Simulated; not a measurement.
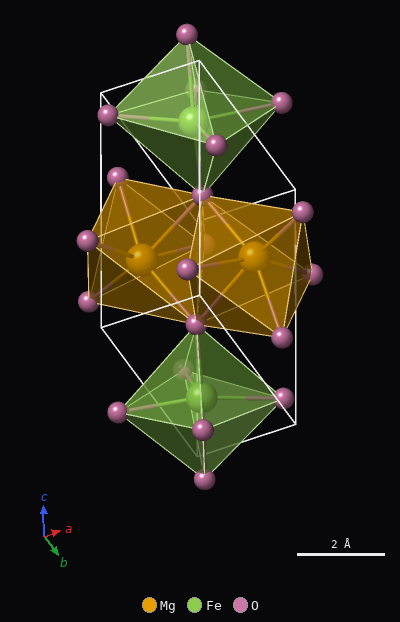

*The structure as given in the input (polyhedral view of the cell of the calculation, seen at an oblique angle; polyhedra are completed across the faces of the cell).*

**Run report: MgFeO3, single-point calculation**

System: MgFeO3 (P1, 10 atoms in the cell).
Method: DFT PBEsol, scalar-relativistic, plane waves, PAW, spin-polarised.

The structure derives from a Materials Project entry. Figures and captions count atoms from 1; the log counts them from 0 in places.

## Input file
```yaml
crystal:
  lattice:
    - [5.0821386542, 0.0, 0.0]
    - [-2.5398777847, 4.4134014444, 0.0]
    - [-0.0187769591, -2.9250002781, 4.6278758521]
  atoms:
    - { symbol: Mg, position: [0.1419975, 0.28203, 0.423949] }
    - { symbol: Mg, position: [0.8579595, 0.71796, 0.5747825] }
    - { symbol: Fe, position: [0.3455555, 0.691549, 0.0352745], spin: 1.88 }
    - { symbol: Fe, position: [0.6512545, 0.301158, 0.9521615], spin: -3.37 }
    - { symbol: O, position: [0.7119555, 0.168452, 0.2422335], spin: 0.01 }
    - { symbol: O, position: [0.9563535, 0.221097, 0.7656935], spin: -0.12 }
    - { symbol: O, position: [0.5445705, 0.499467, 0.7630575], spin: -0.12 }
    - { symbol: O, position: [0.4548505, 0.526433, 0.2403605], spin: 0.01 }
    - { symbol: O, position: [0.0712575, 0.785971, 0.241701] }
    - { symbol: O, position: [0.2642475, 0.805885, 0.760788], spin: -0.12 }
magnetization:
  spin_polarized: true
basis:
  ecutwfc: 420
  fft_grid_basis: typed
kpoints:
  mp_grid: { grid: [6, 8, 6] }
hamiltonian:
  xc: pbesol
  pseudopotentials: { kind: paw }
scf:
  occupations: { method: gaussian, width: 0.05 }
  n_extra_bands: 12
output:
  forces: true
  stress: false
  eigenvalues: true
  bader: false
  write_density: false
  volumetric_format: npy
  populations: true
  band_densities:
    - { e_range: [-0.25, 0.25] }
    - { e_range: [-1.2, 0.0] }
    - { e_range: [0.0, 1.2] }
    - { e_range: [1.68, 2.33] }
    - { e_range: [-0.5, 1.31] }
    - { e_range: [-6.62, -1.08] }
    - { e_range: [-19.08, -17.15] }
  dos:
    e_range: [-30, 8]
    de: 0.02
    method: { smearing: { sigma: 0.03, scheme: gaussian } }
    projected: { site_lists: { Fe: [Fe], Mg: [Mg], O: [O] } }
checkpoint:
  read: start.run
  write: ck
  compress: false
  write_wavefunctions: false
  write_every: 100000
```

Launch command:
```bash
dft run input.yaml --threads 2 --pin off --max-ram 4096MiB --backend cpu --events-out ev --progress --plain --runs-dir out
```

## The program's output
```
Warning: the band count 56 (scf.n_extra_bands) hosts the net moment |M| = 1.8300 μB (N_el = 88) but caps the reachable moment at 2·n_bands − N_el = 24.0000 μB, below the 57 bands that the automatic rule leaves for it — a moment growing past the seed, or the majority channel's smearing tail, pins there with fewer empty majority states than that count leaves; raise or omit scf.n_extra_bands unless the cap is intended
Warning: checkpoint.read: spin seed differs: saved cbd283446ef0…, current 10e0d50351cc…; the loaded state replaces the seed-built initial guess (but the starting_ns of a DFT+U solve that opens without the state's occupation matrices), so the run may converge into the producing seed's basin, or, where the symmetry group that follows from this deck's starting moments and starting_ns does not hold the saved magnetisation, lose that magnetisation at its first build. Where atoms have moved since the state was saved, this difference can also decide whether moments are moved with them. A self-consistent run of this deck without the state starts from its starting moments and, under a DFT+U term, its starting_ns
scf.n_extra_bands = 12 over 44 filled bands (N_el = 88.0): the run solves 56 bands
Engine: dft, aarch64-unknown-linux-gnu
Pseudopotentials: kind: paw
Pseudopotential: Mg, paw, valence charge 10, recommended cutoff 420 eV (normal), Mg.paw
Pseudopotential: Fe, paw, valence charge 16, recommended cutoff 420 eV (normal), Fe.paw
Pseudopotential: O, paw, valence charge 6, recommended cutoff 420 eV (normal), O.paw
Functional definition: PBEsol
  exchange = pbesol_x
  correlation = pbesol_c
Crystal: 10 atoms, lattice volume = 103.801 Å³
Basis set: ecut = 420 eV, 2063 PW (Γ), exchange–correlation on 72×72×80 points (8 copies of the dense FFT grid, shifted against one another)
Bands: 56, of which v1, the nominal top of the filled ones, is band 44 counted from 1 (43 counted from 0)
Symmetry: 1 space group operations
Space group: P1 (ITA 1), of the structure as read, at distance tolerance 4.7e-5 Å
Magnetic group: BNS 1.1 (UNI 1), of the structure as read, at distance tolerance 4.7e-5 Å
k-points: 148 of 288 (time reversal used)
Non-local potential: Mg, projectors of the file, l = 0: 3, l = 1: 2, l = 2: 1
Non-local potential: Fe, projectors of the file, l = 0: 3, l = 1: 2, l = 2: 3, l = 3: 1
Non-local potential: O, projectors of the file, l = 0: 2, l = 1: 2, l = 2: 1
PAW form: soft (Blöchl's): semilocal exchange-correlation on the pseudo side does not see the compensation charge
PAW frozen core: Mg, regenerated for the run's functional, and the local potential with it (the file was generated under x = pbe(κ = 0.804, μ = 0.2195149727645171), c = pbe(β = 0.06672455060314922))
PAW frozen core: Fe, regenerated for the run's functional, and the local potential with it (the file was generated under x = pbe(κ = 0.804, μ = 0.2195149727645171), c = pbe(β = 0.06672455060314922))
PAW frozen core: O, regenerated for the run's functional, and the local potential with it (the file was generated under x = pbe(κ = 0.804, μ = 0.2195149727645171), c = pbe(β = 0.06672455060314922))
PAW one-centre angular grid: Mg, 110 points (default); XC on 64 Gauss nodes
PAW one-centre angular grid: Fe, 590 points (default); XC on 64 Gauss nodes
PAW one-centre angular grid: O, 110 points (default); XC on 64 Gauss nodes
Initial density: read from a saved state, or passed on in memory by an earlier SCF of this step, an earlier step, the calling program or the single point that the run made first
Starting moments: Σ|m| = 5.63 μB on 7 of 10 sites; this step starts from the density that it was given
Initial wavefunctions: pseudopotential atomic-orbital guess
Functional: x = pbesol(κ = 0.804, μ = 0.12345679012345678), c = pbesol(β = 0.046)
iter 1 solved again at ethr=7.84e-8 eV; its pass at ethr=3.10e-3 eV (dr2=6.90e-5 eV) is discarded
SCF iter   1: F=—  HF=-16089.405517 eV  |F-HF|=—  |Δ(HF+E_count)|=         —  Δρ=3.36e-6 (↑1.02e-6 ↓3.36e-6)  dr2=2.00e-8  dr2_m=1.88e-9  M=-2.000 μB ∫|m|=6.458 μB  β_m=0.30  ethr=7.84e-8  ⟨swp⟩=4.1  Hψ=105649  notcnv=0
preconditioner: auto → Kerker (q_TF=auto, 2.654 Å⁻¹)  [metal: Δε(μ)=0.023 eV  Ē_g=11.708 eV  σ=0.050 eV  W_gap=0.25  n_scr=26 (ndim 8)  ℏωp=27.3 eV  f_vac=0.029  D(μ)=0.96/eV (n_scr^D=0)]
spin=Collinear: Kerker preconditioning applied to the charge; magnetization (m = ρ↑ − ρ↓) channel mixes plain (no charge-response kernel on spin).
SCF iter   2: F=—  HF=-16089.405517 eV  |F-HF|=—  |Δ(HF+E_count)|=   2.20e-8  Δρ=8.07e-6 (↑1.76e-6 ↓8.07e-6)  dr2=1.04e-7  dr2_m=1.02e-8  M=-2.000 μB ∫|m|=6.458 μB  β_m=0.30  ethr=2.27e-11  ⟨swp⟩=8.1  Hψ=62716  notcnv=0
SCF iter   3: F=-16089.405517 eV  HF=-16089.405517 eV  |F-HF|=1.21e-9  |Δ(HF+E_count)|=   3.49e-9  Δρ=7.79e-7 (↑4.43e-7 ↓7.79e-7)  dr2=2.13e-9  dr2_m=1.04e-10  M=-2.000 μB ∫|m|=6.458 μB  ethr=2.27e-11  ⟨swp⟩=2.0  Hψ=38843  notcnv=0
SCF 1 converged in 3 iterations: F = -16089.405517 eV  dr2 = 2.13e-9
  greatest PAW one-centre occupation: 1.002 electrons in one spin orbital (limit 2), on the Fe atom at site 3 (counted from 0), in its partial waves of l = 1
NSCF: frozen V_eff on 148 k-points
SCF converged after 3 iterations
Magnetization: -2.0000 μB (43.0000 up, 45.0000 down)
Absolute magnetization: 6.4695 μB (∫|ρ↑−ρ↓|, with the PAW one-centre terms)
Spin contamination: 2.3147 ħ² per cell (⟨S²⟩ above its minimum at these occupations)
Per-site moments (μB) at R_I (Å): [(-0.0027914005183015496, 0.8525280333184759), (-0.0017987257389297637, 0.8391788173137068), (1.8799390014465616, 0.7809329448591288), (-3.3717855700627606, 0.8114871250084714), (0.01245199670537987, 0.7809329448591288), (-0.12203033966038762, 0.8062394462096372), (-0.12209071021892992, 0.8096911315326102), (0.007082407669607044, 0.7836182363177148), (0.0022933187248476883, 0.7858902124306321), (-0.11691669194223958, 0.8052736391753238)]
Free energy (F): -16089.405517 eV
Harris-Foulkes:  -16089.405517 eV  (|F-HF|=1.21e-9)
Internal energy: -16089.404319 eV  (E = F + TS)
E sigma→0 (E₀):  -16089.404918 eV
Entropy (-TS):   -0.001198 eV (-0.120 meV/atom)
Fermi energy:    8.616382 eV
--- Per-component energies (eV) ---
  E_band       = -1394.827794
  E_kinetic    = 1874.656555
  E_local      = -10496.005642  (includes V_loc(G=0)·N_el)
  E_nonlocal   = 918.877292
  E_hartree    = 4041.043539
  E_xc         = -723.534602
  E_vxc        = -931.398064  (∫ρ·V_xc dr)
  E_paw        = -4135.768145  (= ΣΔE_a)
  E_vpaw       = -843.059817  (= ΣTr[D̂ρ^β])
  E_aug_tail   = 0.016409  (compensation charges beyond the density's cutoff)
  E_ewald      = -7569.377580
  E_core_change = 0.687855  (= ΣΔE_core)
  E_smearing   = -0.001198  (= −TS)
  E_closure    = 0.000000  (closes the sum)
  Σ components = -16089.405517   (vs F -16089.405517, Δ=0.00e0)
--- Forces (eV/Å), atoms counted from 1 ---
  atom   1  Mg    -0.02998134     0.02237013    -0.02510866
  atom   2  Mg     0.02247618    -0.01418920    -0.10356283
  atom   3  Fe     0.00170396    -0.08197111    -0.00761401
  atom   4  Fe    -0.04180415     0.01530341     0.10224089
  atom   5  O     -0.45198464    -0.40836566    -0.84727956
  atom   6  O     -0.41001806     0.30427808     0.76963972
  atom   7  O     -0.09010029    -0.49959183     0.84845478
  atom   8  O     -0.09464565     0.64458770    -0.79379941
  atom   9  O      0.65783002    -0.20270672    -0.83704749
  atom  10  O      0.43652379     0.22028497     0.89405872
  max |Σ_I F_I| component: 1.78e-5 eV/Å
--- Band table (eV; the first three rows and the last of 296) ---
  k-point 0 ↑: bands = ["-80.9230", "-77.4943", "-64.8000", "-64.7774", "-47.0828", "-47.0726", "-46.9460", "-43.7144", "-43.6982", "-43.6884", "-31.7589", "-31.7559", "-31.7541", "-31.7349", "-31.7227", "-31.7222", "-10.3310", "-8.7873", "-8.7342", "-8.7117", "-8.5996", "-8.5845", "2.1769", "2.9042", "2.9850", "2.9926", "3.4189", "3.4428", "3.8469", "3.8525", "4.1831", "5.0710", "5.2403", "5.2523", "5.9289", "6.1877", "6.2129", "6.3796", "6.9043", "6.9200", "7.3467", "7.3683", "7.3889", "9.1112", "9.2635", "9.2706", "9.7638", "9.8104", "10.8718", "10.8816", "13.2374", "16.9420", "18.6470", "19.3131", "19.3675", "19.5733"]
  k-point 1 ↑: bands = ["-80.9230", "-77.4943", "-64.8000", "-64.7774", "-47.0828", "-47.0726", "-46.9460", "-43.7144", "-43.6982", "-43.6884", "-31.7589", "-31.7559", "-31.7541", "-31.7349", "-31.7227", "-31.7222", "-10.2534", "-8.8958", "-8.7385", "-8.7135", "-8.5988", "-8.5836", "2.3879", "2.8900", "2.9892", "3.0740", "3.2522", "3.5828", "3.7905", "4.0618", "4.1041", "5.1070", "5.1676", "5.1787", "5.8776", "6.2726", "6.3119", "6.3344", "6.7802", "6.9105", "7.1110", "7.3094", "7.3684", "9.1198", "9.1945", "9.2802", "9.7008", "9.8126", "10.8371", "10.9118", "13.6378", "16.8266", "18.8455", "19.3802", "19.4986", "19.6442"]
  k-point 2 ↑: bands = ["-80.9230", "-77.4943", "-64.8000", "-64.7774", "-47.0828", "-47.0726", "-46.9460", "-43.7144", "-43.6982", "-43.6884", "-31.7590", "-31.7559", "-31.7542", "-31.7349", "-31.7227", "-31.7221", "-10.0469", "-9.1655", "-8.7441", "-8.7170", "-8.5971", "-8.5822", "2.7257", "3.0420", "3.0560", "3.0737", "3.4143", "3.5173", "3.9848", "3.9892", "4.0500", "4.9552", "5.1099", "5.3405", "5.4308", "6.2523", "6.4195", "6.4743", "6.6777", "6.8188", "6.8478", "7.1843", "7.2610", "9.1229", "9.1311", "9.2081", "9.6780", "9.7772", "10.8103", "10.8813", "14.5501", "16.4016", "19.2767", "19.5451", "19.6850", "19.8629"]
  k-point 147 ↓: bands = ["-81.7610", "-78.5470", "-64.8013", "-64.7798", "-47.8973", "-47.8517", "-47.8496", "-44.7320", "-44.7241", "-44.6966", "-31.7614", "-31.7592", "-31.7542", "-31.7370", "-31.7277", "-31.7237", "-9.7578", "-9.2303", "-9.0495", "-8.9747", "-8.8643", "-8.6881", "2.2631", "2.3523", "3.0080", "3.1173", "3.3384", "3.4283", "3.8224", "4.1825", "4.1973", "4.4900", "4.8227", "4.9720", "5.1306", "5.6636", "5.7075", "6.0336", "6.2320", "6.3494", "6.7502", "6.8330", "7.0556", "8.2134", "8.3840", "8.6887", "8.8301", "9.2197", "10.3866", "10.6096", "16.2792", "16.7884", "17.5952", "17.7873", "18.5992", "19.3054"]
--- Löwdin populations: 10 sites ---
  site symbol       q [e]    m [muB]
     0     Mg      8.4315    -0.0015
     1     Mg      8.4321    -0.0000
     2     Fe     14.7634     1.9817
     3     Fe     14.5591    -3.5240
     4      O      6.8647     0.0184
     5      O      6.9028    -0.1632
     6      O      6.9071    -0.1631
     7      O      6.8723     0.0119
     8      O      6.8735     0.0049
     9      O      6.9058    -0.1554
  spilling = 0.005542 (of n_electrons = 88.000000)
--- Band densities, each state counted as filled ---
  window                                       electrons  max residual (eV)  cut levels
  e_range: [-0.25, 0.25]             0.000000 + 2.010417             3.1e-5           0
  e_range: [-1.2, 0]                 0.395833 + 1.996528             6.1e-6           0
  e_range: [0, 1.2]                  4.614583 + 3.003472             9.5e-5           0
  e_range: [1.68, 2.33]              2.000000 + 2.000000             1.7e-6           0
  e_range: [-0.5, 1.31]              5.000000 + 5.000000             9.5e-5           0
  e_range: [-6.62, -1.08]          21.000000 + 21.000000             4.7e-6           0
  e_range: [-19.08, -17.15]          6.000000 + 6.000000             3.4e-6           0
```

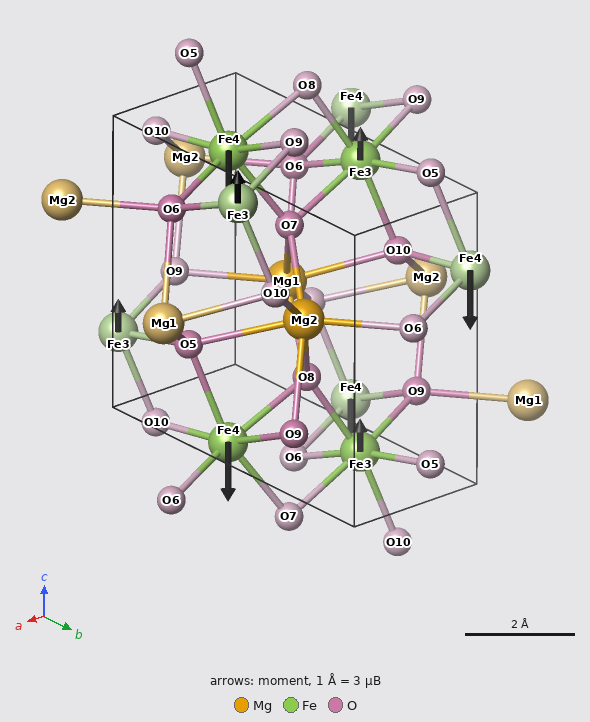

*Magnetic moments of the sites as black arrows (ball-and-stick view of the cell of the calculation, seen slightly off an axis; neighbours outside the cell are drawn fainter; atoms are numbered from 1 in the order of the input); small moments hardly show. The run is collinear, so the axis drawn is arbitrary.*

Site moments: Fe4 (−3.37 μB); Fe3 (1.88 μB); O6, O7, O10 (−0.12 μB). They are counted near the atoms and needn't add up to the moment of the cell.

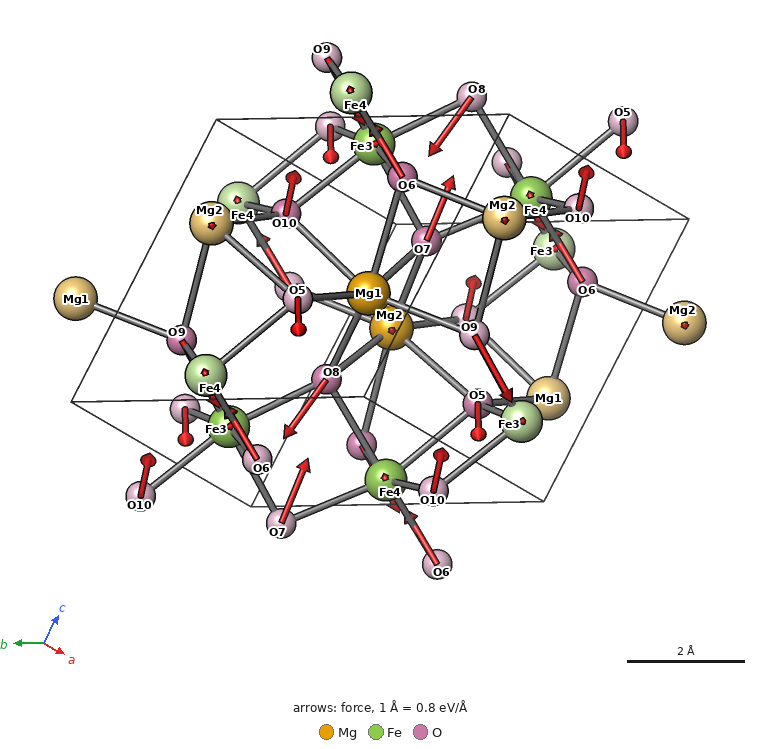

*Forces on the atoms as red arrows (ball-and-stick view of the cell of the calculation, seen at an oblique angle; neighbours outside the cell are drawn fainter; atoms are numbered from 1 in the order of the input); the smallest are left out.*

The largest act on O9 (1.08 eV/Å); O5 (1.04 eV/Å); O8 (1.03 eV/Å); O10 (1.02 eV/Å), among others. The geometry is not a stationary point of this energy.

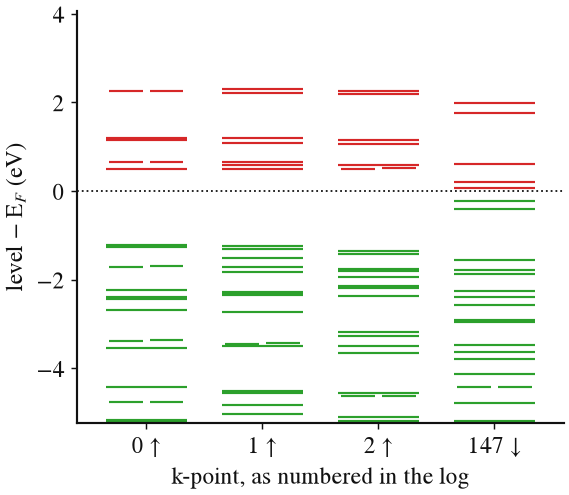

*Kohn–Sham levels near the Fermi level (dotted) at the few k-points that the log prints; levels within 0.02 eV of each other stand side by side.*

The system is metallic on the full mesh.

## Summary

| quantity | value |
| --- | --- |
| outcome | converged |
| space group (tolerance 0.01 Å) | P1 (1) |
| electrons treated | 88 |
| free energy | −16089.4055 eV |
| Fermi energy | 8.616 eV |
| gap on the k-point mesh | none (metallic) |
| net moment of the cell | −2.00 μB |
| integrated absolute moment | 6.47 μB |
| largest force (length of the vector) | 1.084 eV/Å |
| hardware | 2 threads of Arm Neoverse N1, 98 GiB of memory available, shared host |
| wall time | 5.2 min (CPU time 10 min) |
| peak memory | 1.2 GiB |

## Notes

Notes on the run: the state was not tested for a lower one.
